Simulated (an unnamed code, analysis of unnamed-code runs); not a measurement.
# Li2Si2O5 (Ccc2): V_O (site 2), q = 0

Aim: the structure, spin and electronic states of V_O (site 2) in Li2Si2O5 (Ccc2) with charge 0. The model is a cell of 72 host atoms with 1 O taken out.

Program: the unnamed code. Level of theory: plane-wave PAW DFT, LDA; relaxation and single points of a defect supercell. Results are calculated unless marked as measured.

### Step 1. The starting structure

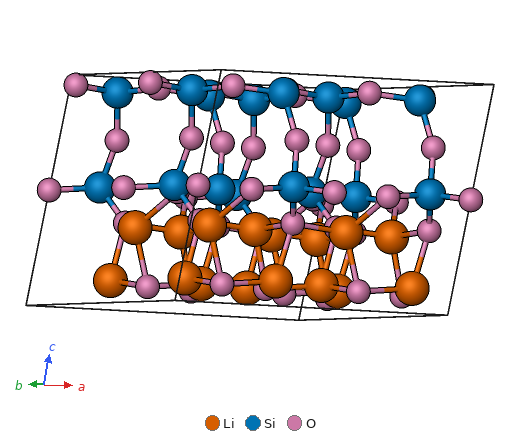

The starting structure, seen slightly off an axis (lithium orange, silicon blue, oxygen pink). Bonds to atoms that aren't drawn are left out. Some periodic images of atoms are drawn too.

The cell holds 71 atoms: 16 Li, 16 Si and 39 O. Its edges and angles: a = 9.450 Å, b = 11.469 Å, c = 7.798 Å, α = 111.6°, β = 90.0°, γ = 90.0°. It derives from Li2Si2O5 (space group Ccc2). Nearest the centre at fractional (0.533, 0.269, 0.273): Si44 at 1.65 Å, Si6 at 1.65 Å, Li2 at 2.00 Å, O51 at 2.61 Å, O16 at 2.61 Å, O31 at 2.63 Å, O48 at 2.65 Å, O47 at 2.65 Å.

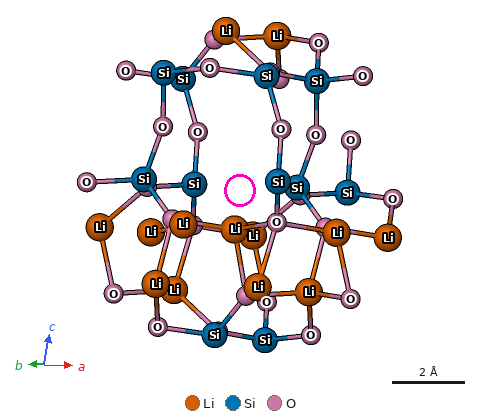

The atoms within 5 Å of the centre. A ring marks the centre wherever it is empty.

Structure file:

```xyz
71
Lattice="0.0000 0.0000 9.4501 -11.4688 0.0000 0.0000 2.8672 -7.2513 0.0000" Properties=species:S:1:pos:R:3 pbc="T T T"
Li    1.9984   -6.4271    1.9117
Li   -0.8688   -0.8242    4.2743
Li   -1.9984   -6.4271    4.2743
Li   -4.8656   -0.8242    1.9117
Si    0.8991   -5.1176    4.2787
Si   -3.7663   -2.1338    4.2787
Si   -0.8991   -5.1176    1.9162
Si   -1.9681   -2.1338    1.9162
O    -1.9116   -6.2326    2.3835
O    -4.7788   -1.0188    0.0209
O    -1.4336   -3.6257    2.2002
O    -0.9556   -1.0188    2.3835
O     1.4336   -3.6257    4.5627
O    -2.3073   -1.9768    0.3132
O     0.5599   -5.2745    2.6757
O    -3.4271   -1.9768    2.6757
O    -0.5599   -5.2745    0.3132
O     1.9116   -6.2326    0.0209
Li   -3.7360   -6.4271    1.9117
Li   -6.6032   -0.8242    4.2743
Li   -7.7328   -6.4271    4.2743
Li  -10.6000   -0.8242    1.9117
Si   -4.8353   -5.1176    4.2787
Si   -9.5007   -2.1338    4.2787
Si   -6.6335   -5.1176    1.9162
Si   -7.7025   -2.1338    1.9162
O    -7.6460   -6.2326    2.3835
O   -10.5132   -1.0188    0.0209
O    -7.1680   -3.6257    2.2002
O    -6.6900   -1.0188    2.3835
O    -4.3008   -3.6257    4.5627
O    -8.0418   -1.9768    0.3132
O    -5.1746   -5.2745    2.6757
O    -9.1615   -1.9768    2.6757
O    -6.2943   -5.2745    0.3132
O    -3.8228   -6.2326    0.0209
Li    1.9984   -6.4271    6.6368
Li   -0.8688   -0.8242    8.9993
Li   -1.9984   -6.4271    8.9993
Li   -4.8656   -0.8242    6.6368
Si    0.8991   -5.1176    9.0037
Si   -3.7663   -2.1338    9.0037
Si   -0.8991   -5.1176    6.6412
Si   -1.9681   -2.1338    6.6412
O    -1.9116   -6.2326    7.1085
O    -4.7788   -1.0188    4.7460
O    -1.4336   -3.6257    6.9253
O    -0.9556   -1.0188    7.1085
O     1.4336   -3.6257    9.2878
O     0.5599   -5.2745    7.4008
O    -3.4271   -1.9768    7.4008
O    -0.5599   -5.2745    5.0383
O     1.9116   -6.2326    4.7460
Li   -3.7360   -6.4271    6.6368
Li   -6.6032   -0.8242    8.9993
Li   -7.7328   -6.4271    8.9993
Li  -10.6000   -0.8242    6.6368
Si   -4.8353   -5.1176    9.0037
Si   -9.5007   -2.1338    9.0037
Si   -6.6335   -5.1176    6.6412
Si   -7.7025   -2.1338    6.6412
O    -7.6460   -6.2326    7.1085
O   -10.5132   -1.0188    4.7460
O    -7.1680   -3.6257    6.9253
O    -6.6900   -1.0188    7.1085
O    -4.3008   -3.6257    9.2878
O    -8.0418   -1.9768    5.0383
O    -5.1746   -5.2745    7.4008
O    -9.1615   -1.9768    7.4008
O    -6.2943   -5.2745    5.0383
O    -3.8228   -6.2326    4.7460
```

Screening for the image-charge correction: ε∞ = (2.52, 2.54, 2.57), ε0 = (5.05, 4.97, 5.61), from a response run on this crystal (DFPT, PBEsol) at that run's own cell.

The cell's shortest repeat is 7.8 Å.

### Step 2. Relaxation, LDA

Each atom starts 0.08 Å or so off its site in a random direction. Forces are taken at the zone centre alone.

Input file q0.relax_smeared/input.yaml:

```yaml
crystal:
  lattice:
    - [0.0, 0.0, 4.72505638]
    - [-5.73440358, 0.0, 0.0]
    - [2.86720179, -7.25132004, 0.0]
  atoms:
    - { symbol: Li, position: [0.40459393, 0.09467187, 0.88633699] }
    - { symbol: Li, position: [0.90459393, 0.20833488, 0.11366301] }
    - { symbol: Li, position: [0.90459393, 0.79166512, 0.88633699] }
    - { symbol: Li, position: [0.40459393, 0.90532813, 0.11366301] }
    - { symbol: Si, position: [0.90553177, 0.19607674, 0.70574114] }
    - { symbol: Si, position: [0.90553177, 0.80392326, 0.29425886] }
    - { symbol: Si, position: [0.40553177, 0.5096644, 0.70574114] }
    - { symbol: Si, position: [0.40553177, 0.4903356, 0.29425886] }
    - { symbol: O, position: [0.50443221, 0.76311, 0.85950602] }
    - { symbol: O, position: [0.00443221, 0.90360398, 0.14049398] }
    - { symbol: O, position: [0.46564433, 0.5, 0.5] }
    - { symbol: O, position: [0.50443221, 0.23689, 0.14049398] }
    - { symbol: O, position: [0.96564433, 0.0, 0.5] }
    - { symbol: O, position: [0.06628727, 0.53867542, 0.27261196] }
    - { symbol: O, position: [0.56628727, 0.26606347, 0.72738804] }
    - { symbol: O, position: [0.56628727, 0.73393653, 0.27261196] }
    - { symbol: O, position: [0.06628727, 0.46132458, 0.72738804] }
    - { symbol: O, position: [0.00443221, 0.09639602, 0.85950602] }
  supercell: [2, 2, 1]
  defects: [{ vacancy: 49 }]
basis:
  ecutwfc: 420
  xc_grid: 2
hamiltonian:
  xc: lda
kpoints:
  mp_grid: { grid: [1, 1, 1] }
scf:
  occupations: { method: fermi_dirac, width: 0.01 }
  max_iter: 100
output:
  forces: true
  charged_corrections: { epsilon: [2.52, 2.54, 2.57], static_epsilon: [5.05, 4.97, 5.61] }
relax:
  f_tol: 0.01
  max_steps: 80
  random_displacement: { amplitude: 0.08, seed: 8 }
checkpoint:
  write: "../q0.relax_smeared.run"
  compress: false
  write_wavefunctions: true
  write_every: 100000
```

On the command line:

```bash
dft run input.yaml --threads 4 --pin off --max-ram 7536MiB --backend cpu --events-out ev --progress --plain --runs-dir out
```

Numbers of over 12 decimals in the logs are rounded to 6 here.

The log of the run:

```text
[... repeated set-up lines and file paths are left out, and long positions are rounded to six places ...]
Engine: dft, x86_64-unknown-linux-gnu
Pseudopotentials: kind: paw
Pseudopotential: Li, paw, valence charge 3, recommended cutoff 420 eV (normal), Li.paw
Pseudopotential: Si, paw, valence charge 4, recommended cutoff 420 eV (normal), Si.paw
Pseudopotential: O, paw, valence charge 6, recommended cutoff 420 eV (normal), O.paw
Functional definition: SPW92
  exchange = slater_x
  correlation = pw_c
Crystal: 71 atoms, lattice volume = 785.909 Å³
Basis set: ecut = 420 eV, 15371 PW (Γ), exchange–correlation on 128×160×108 points (8 copies of the dense FFT grid, shifted against one another)
Bands: 244, of which v1, the nominal top of the filled ones, is band 173 counted from 1 (172 counted from 0)
Symmetry: 1 space group operations
k-points: 1
Non-local potential: Li, projectors of the file, l = 0: 3, l = 1: 2, l = 2: 1
Non-local potential: Si, projectors of the file, l = 0: 2, l = 1: 2, l = 2: 2
Non-local potential: O, projectors of the file, l = 0: 2, l = 1: 2, l = 2: 1
PAW form: soft (Blöchl's): semilocal exchange-correlation on the pseudo side does not see the compensation charge
PAW frozen core: Si, regenerated for the run's functional, and the local potential with it (the file was generated under x = pbe(κ = 0.804, μ = 0.219515), c = pbe(β = 0.066725))
PAW frozen core: O, regenerated for the run's functional, and the local potential with it (the file was generated under x = pbe(κ = 0.804, μ = 0.219515), c = pbe(β = 0.066725))
PAW one-centre angular grid: Li, 110 points (default); XC on 64 Gauss nodes
PAW one-centre angular grid: Si, 110 points (default); XC on 64 Gauss nodes
PAW one-centre angular grid: O, 110 points (default); XC on 64 Gauss nodes
Initial density: superposition of atomic densities (neutral atoms: chi_scale 0, normalization atom), corrected by the library's trained network
Initial wavefunctions: pseudopotential atomic-orbital guess
Functional: x = slater, c = lda
SCF iter   1: F=—  HF=-34705.937659 eV  |F-HF|=—  |Δ(HF+E_count)|=         —  Δρ=1.38e-2  dr2=1.33e0  ethr=1.77e-3  ⟨swp⟩=6.0  Hψ=1085  notcnv=0  defer=32
preconditioner: auto → Resta (q_TF=auto, 2.380 Å⁻¹)  ε∞=3.2  [insulator: Δε(μ)=4.090 eV  Ē_g=16.006 eV  σ=0.010 eV  W_gap=1.00  n_scr=182 (ndim 8)  ℏωp=23.5 eV  f_vac=0.103  D(μ)=0.00/eV (n_scr^D=0)  ε∞_Penn≈3.2]
SCF iter   2: F=—  HF=-34705.505313 eV  |F-HF|=—  |Δ(HF+E_count)|=   4.32e-1  Δρ=4.01e-3  dr2=5.87e-2  ethr=3.83e-4  ⟨swp⟩=2.0  Hψ=384  notcnv=0  defer=63
SCF iter   3: F=—  HF=-34705.479771 eV  |F-HF|=—  |Δ(HF+E_count)|=   2.55e-2  Δρ=1.78e-3  dr2=1.91e-2  ethr=1.70e-5  ⟨swp⟩=2.0  Hψ=362  notcnv=0  defer=63
SCF iter   4: F=—  HF=-34705.473159 eV  |F-HF|=—  |Δ(HF+E_count)|=   6.61e-3  Δρ=6.16e-4  dr2=2.69e-3  ethr=5.52e-6  ⟨swp⟩=2.0  Hψ=362  notcnv=0  defer=63
SCF iter   5: F=—  HF=-34705.472648 eV  |F-HF|=—  |Δ(HF+E_count)|=   5.11e-4  Δρ=1.91e-4  dr2=3.14e-4  ethr=7.76e-7  ⟨swp⟩=2.0  Hψ=313  notcnv=0  defer=63
SCF iter   6: F=—  HF=-34705.473557 eV  |F-HF|=—  |Δ(HF+E_count)|=   9.09e-4  Δρ=6.84e-5  dr2=3.69e-5  ethr=9.08e-8  ⟨swp⟩=2.0  Hψ=307  notcnv=0  defer=63
SCF iter   7: F=—  HF=-34705.473558 eV  |F-HF|=—  |Δ(HF+E_count)|=   5.00e-7  Δρ=3.38e-5  dr2=8.22e-6  ethr=1.07e-8  ⟨swp⟩=2.0  Hψ=319  notcnv=0  defer=63
SCF iter   8: F=-34705.473557 eV  HF=-34705.473557 eV  |F-HF|=2.49e-8  |Δ(HF+E_count)|=   5.19e-7  Δρ=6.37e-6  dr2=4.16e-7  ethr=7.23e-10  ⟨swp⟩=4.0  Hψ=696  notcnv=0
SCF 1 converged in 8 iterations: F = -34705.473557 eV  dr2 = 4.16e-7
  greatest PAW one-centre occupation: 1.000 electrons in one spin orbital (limit 2), on the Li atom at site 37 (counted from 0), in its partial waves of l = 0
relax step   1: F+E_penalty+E_count = -34705.47355719 eV  Δ(F+E_penalty+E_count) = +0.000e0 eV  max|allowed force component| = 5.682e0 eV/Å  Δτ_max = 0.0000 Å  (8 SCF iters, dr2 threshold 2.50e-6 eV, accepted)
[... the SCF cycles and remarks between the steps are left out from here to the last step ...]
relax step   2: F+E_penalty+E_count = -34708.90595421 eV  Δ(F+E_penalty+E_count) = -3.432e0 eV  max|allowed force component| = 3.479e0 eV/Å  Δτ_max = 0.1325 Å  (6 SCF iters, dr2 threshold 1.00e-4 eV, accepted)
relax step   3: F+E_penalty+E_count = -34711.13549432 eV  Δ(F+E_penalty+E_count) = -2.230e0 eV  max|allowed force component| = 4.993e-1 eV/Å  Δτ_max = 0.2000 Å  (7 SCF iters, dr2 threshold 1.00e-4 eV, accepted)
relax step   4: F+E_penalty+E_count = -34711.22272599 eV  Δ(F+E_penalty+E_count) = -8.723e-2 eV  max|allowed force component| = 1.921e-1 eV/Å  Δτ_max = 0.0498 Å  (6 SCF iters, dr2 threshold 1.56e-5 eV, accepted)
relax step   5: F+E_penalty+E_count = -34711.26728132 eV  Δ(F+E_penalty+E_count) = -4.456e-2 eV  max|allowed force component| = 1.665e-1 eV/Å  Δτ_max = 0.1123 Å  (7 SCF iters, dr2 threshold 2.31e-6 eV, accepted)
relax step   6: F+E_penalty+E_count = -34711.27551994 eV  Δ(F+E_penalty+E_count) = -8.239e-3 eV  max|allowed force component| = 1.199e-1 eV/Å  Δτ_max = 0.0762 Å  (6 SCF iters, dr2 threshold 4.10e-6 eV, accepted)
relax step   7: F+E_penalty+E_count = -34711.27993870 eV  Δ(F+E_penalty+E_count) = -4.419e-3 eV  max|allowed force component| = 6.478e-2 eV/Å  Δτ_max = 0.0419 Å  (5 SCF iters, dr2 threshold 7.47e-6 eV, accepted)
relax step   8: F+E_penalty+E_count = -34711.28040987 eV  Δ(F+E_penalty+E_count) = -4.712e-4 eV  max|allowed force component| = 2.417e-2 eV/Å  Δτ_max = 0.0061 Å  (5 SCF iters, dr2 threshold 1.22e-6 eV, accepted)
SCF iter   1: F=—  HF=-34711.279617 eV  |F-HF|=—  |Δ(HF+E_count)|=         —  Δρ=1.89e-4  dr2=2.32e-4  ethr=7.29e-7  ⟨swp⟩=4.0  Hψ=560  notcnv=0  defer=66
SCF iter   2: F=—  HF=-34711.279563 eV  |F-HF|=—  |Δ(HF+E_count)|=   5.42e-5  Δρ=9.86e-5  dr2=6.03e-5  ethr=6.71e-8  ⟨swp⟩=2.0  Hψ=282  notcnv=0  defer=66
SCF iter   3: F=—  HF=-34711.280469 eV  |F-HF|=—  |Δ(HF+E_count)|=   9.07e-4  Δρ=4.81e-5  dr2=1.42e-5  ethr=1.74e-8  ⟨swp⟩=2.0  Hψ=323  notcnv=0  defer=66
SCF iter   4: F=—  HF=-34711.280466 eV  |F-HF|=—  |Δ(HF+E_count)|=   3.56e-6  Δρ=9.04e-6  dr2=5.06e-7  ethr=4.11e-9  ⟨swp⟩=2.0  Hψ=325  notcnv=0  defer=66
SCF iter   5: F=—  HF=-34711.280466 eV  |F-HF|=—  |Δ(HF+E_count)|=   3.11e-8  Δρ=5.33e-6  dr2=1.65e-7  ethr=2.89e-11  ⟨swp⟩=4.0  Hψ=730  notcnv=0
SCF iter   6: F=-34711.280466 eV  HF=-34711.280466 eV  |F-HF|=2.32e-9  |Δ(HF+E_count)|=   3.98e-8  Δρ=1.29e-6  dr2=9.08e-9  ethr=2.89e-11  ⟨swp⟩=4.0  Hψ=695  notcnv=0
SCF 9 converged in 6 iterations: F = -34711.280466 eV  dr2 = 9.08e-9
relax step   9: F+E_penalty+E_count = -34711.28046575 eV  Δ(F+E_penalty+E_count) = -5.589e-5 eV  max|allowed force component| = 9.309e-3 eV/Å  Δτ_max = 0.0034 Å  (6 SCF iters, accepted)
NSCF: frozen V_eff on 1 k-points
the band table was solved once a step of the walk had ended and its energy, with any forces and stress, was formed, with the checks that follow a solve (1146 applications of the Hamiltonian). They found nothing against the state; [...]
SCF converged after 6 iterations
Free energy (F): -34711.280466 eV
Harris-Foulkes:  -34711.280466 eV  (|F-HF|=2.32e-9)
Internal energy: -34711.280466 eV  (E = F + TS)
E sigma→0 (E₀):  -34711.280466 eV
Fermi energy:    5.555692 eV
--- Per-component energies (eV) ---
  E_band       = -2434.875738
  E_kinetic    = 8010.141676
  E_local      = -20304.053875  (includes V_loc(G=0)·N_el)
  E_nonlocal   = 1837.066436
  E_hartree    = 7199.368462
  E_xc         = -3914.498642
  E_vxc        = -4665.417365  (∫ρ·V_xc dr)
  E_paw        = -13853.592233  (= ΣΔE_a)
  E_vpaw       = -1711.451193  (= ΣTr[D̂ρ^β])
  E_aug_tail   = 0.101798  (compensation charges beyond the density's cutoff)
  E_ewald      = -13690.943317
  E_core_change = 5.129229  (= ΣΔE_core)
  E_smearing   = -0.000000  (= −TS)
  E_closure    = 0.000000  (closes the sum)
  Σ components = -34711.280466   (vs F -34711.280466, Δ=0.00e0)
--- Forces (eV/Å), atoms counted from 1 ---
  atom   1  Li     0.00008726     0.00061098     0.00110695
  atom   2  Li     0.00015457     0.00146795     0.00017160
  [... 3 atoms left out ...]
  atom   6  Si     0.00266415     0.00012852     0.00013803
  [... 5 atoms left out ...]
  atom  12  O     -0.00007227    -0.00034903    -0.00264857
  [... 3 atoms left out ...]
  atom  16  O      0.00115387     0.00085253    -0.00290102
  [... 14 atoms left out ...]
  atom  31  O     -0.00394706    -0.00549944    -0.00252971
  [... 12 atoms left out ...]
  atom  44  Si    -0.00076605     0.00015375    -0.00930938
  [... 1 atom left out ...]
  atom  46  O     -0.00209854     0.00348819     0.00070247
  atom  47  O      0.00148528    -0.00048349     0.00297583
  atom  48  O      0.00066694     0.00169270     0.00340268
  [... 2 atoms left out ...]
  atom  51  O      0.00143914     0.00109315     0.00653777
  [... 20 atoms left out ...]
  max |Σ_I F_I| component: 1.07e-5 eV/Å
--- Band table (eV) ---
  k-point 0: bands = ["-38.3860", "-38.3076", "-38.0554", "-38.0445", [... 236 left out ...] "14.6035", "14.6716", "14.7318", "14.8590"]
--- Relaxed structure (9 steps of the walk, 9 accepted, 0 SCFs on fresh bases) ---
  F+E_penalty+E_count = -34711.28046575 eV   max|allowed force component| = 9.309e-3 eV/Å
  atoms:
    - { symbol: Li, position: [0.198141, 0.049327, 0.889702] }
    - { symbol: Li, position: [0.459778, 0.089599, 0.096751] }
    [... 3 atoms left out ...]
    - { symbol: Si, position: [0.474822, 0.394528, 0.295938] }
    [... 5 atoms left out ...]
    - { symbol: O, position: [0.260531, 0.113040, 0.140929] }
    [... 3 atoms left out ...]
    - { symbol: O, position: [0.303900, 0.355694, 0.268411] }
    [... 14 atoms left out ...]
    - { symbol: O, position: [0.486363, 0.499635, 0.502963] }
    [... 12 atoms left out ...]
    - { symbol: Si, position: [0.678426, 0.263729, 0.294743] }
    [... 1 atom left out ...]
    - { symbol: O, position: [0.510516, 0.448565, 0.140079] }
    - { symbol: O, position: [0.713303, 0.259374, 0.496810] }
    - { symbol: O, position: [0.714905, 0.130346, 0.139904] }
    [... 2 atoms left out ...]
    - { symbol: O, position: [0.789499, 0.368181, 0.267022] }
    [... 20 atoms left out ...]
```

It took 12 s on 4 threads of AMD EPYC 9R45, shared host; peak memory 0.93 GiB.

Relaxation path:

| step | energy less that of the first step (eV) | largest force component (eV/Å) |
| --- | --- | --- |
| 1 | 0.0000 | 5.6822 |
| 2 | -3.4324 | 3.4791 |
| 3 | -5.6619 | 0.4993 |
| 4 | -5.7492 | 0.1921 |
| 5 | -5.7937 | 0.1665 |
| 6 | -5.8020 | 0.1199 |
| 7 | -5.8064 | 0.0648 |
| 8 | -5.8069 | 0.0242 |
| 9 | -5.8069 | 0.0093 |

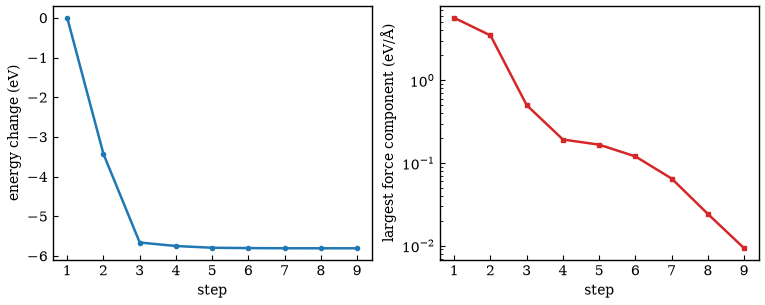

Energy and largest force along the relaxation.

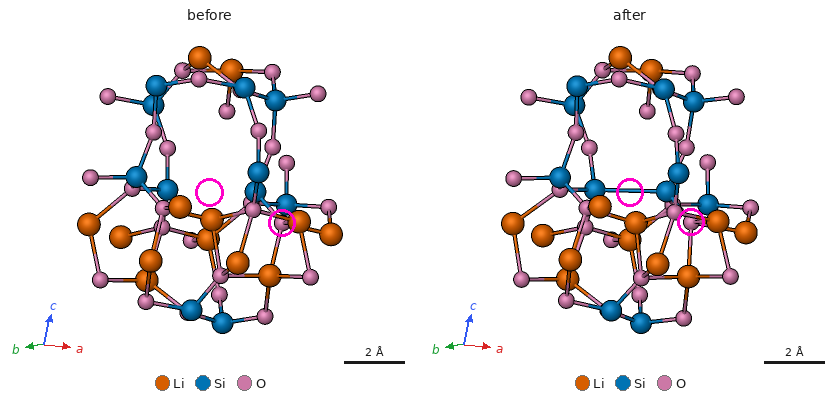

Before and after: the atoms that start within 5 Å of the centre. O48, which moves most, is ringed if it is among them. A ring with no atom in it marks the empty centre.

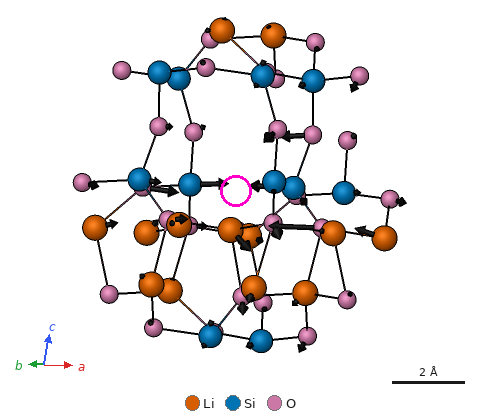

Displacements in the relaxation from the typed sites near the centre, exaggerated, the mean shift taken out; the longest in the cell stands for 0.37 Å. A ring marks the centre wherever it is empty.

The atoms that moved most (Å, from the sites as typed, ahead of the random displacement, the mean shift of all atoms taken out):

| atom | dx | dy | dz | length |
| --- | --- | --- | --- | --- |
| O48 | -0.129 | 0.001 | -0.348 | 0.372 |
| Si44 | -0.202 | -0.007 | -0.226 | 0.303 |
| O16 | 0.126 | 0.027 | 0.200 | 0.238 |
| Si6 | 0.099 | -0.016 | 0.213 | 0.235 |
| O47 | -0.107 | 0.020 | -0.180 | 0.211 |
| Li2 | 0.128 | 0.119 | 0.075 | 0.190 |
| Li38 | -0.068 | -0.049 | -0.150 | 0.172 |
| O63 | 0.106 | 0.098 | -0.001 | 0.144 |

The largest force component ends at 0.0093 eV/Å, within the tolerance of 0.01 eV/Å. The energy fell by 5.81 eV, counted from the randomly displaced start.

Neighbours of the ideal centre at the end:

| atom | distance (Å) |
| --- | --- |
| Si44 | 1.388 |
| Si6 | 1.485 |
| Li2 | 2.129 |
| O48 | 2.313 |
| O16 | 2.387 |
| O47 | 2.473 |
| O46 | 2.627 |
| O31 | 2.628 |
| O51 | 2.682 |

Among the atoms that came to bonding distance: Si6–Si44 2.44 Å (from 2.97).

[end of part 1 of 2]

[Logs are printed without paths, hosts, clocks, repeated set-up lines and the standing remarks that a program may print on its own settings, such as how far it seeks lower states.]

[Hosts, paths, dates, database ids (printed as entryN), source tags and the programs' standing remarks are cut or masked in the printed files.]

[A defect's name tells the site on which it was built; relaxed atoms can leave that site.]

[For some hosts the program warned that the k-mesh of the response run may be too coarse for force constants and the static dielectric constant; such warnings are not shown here.]
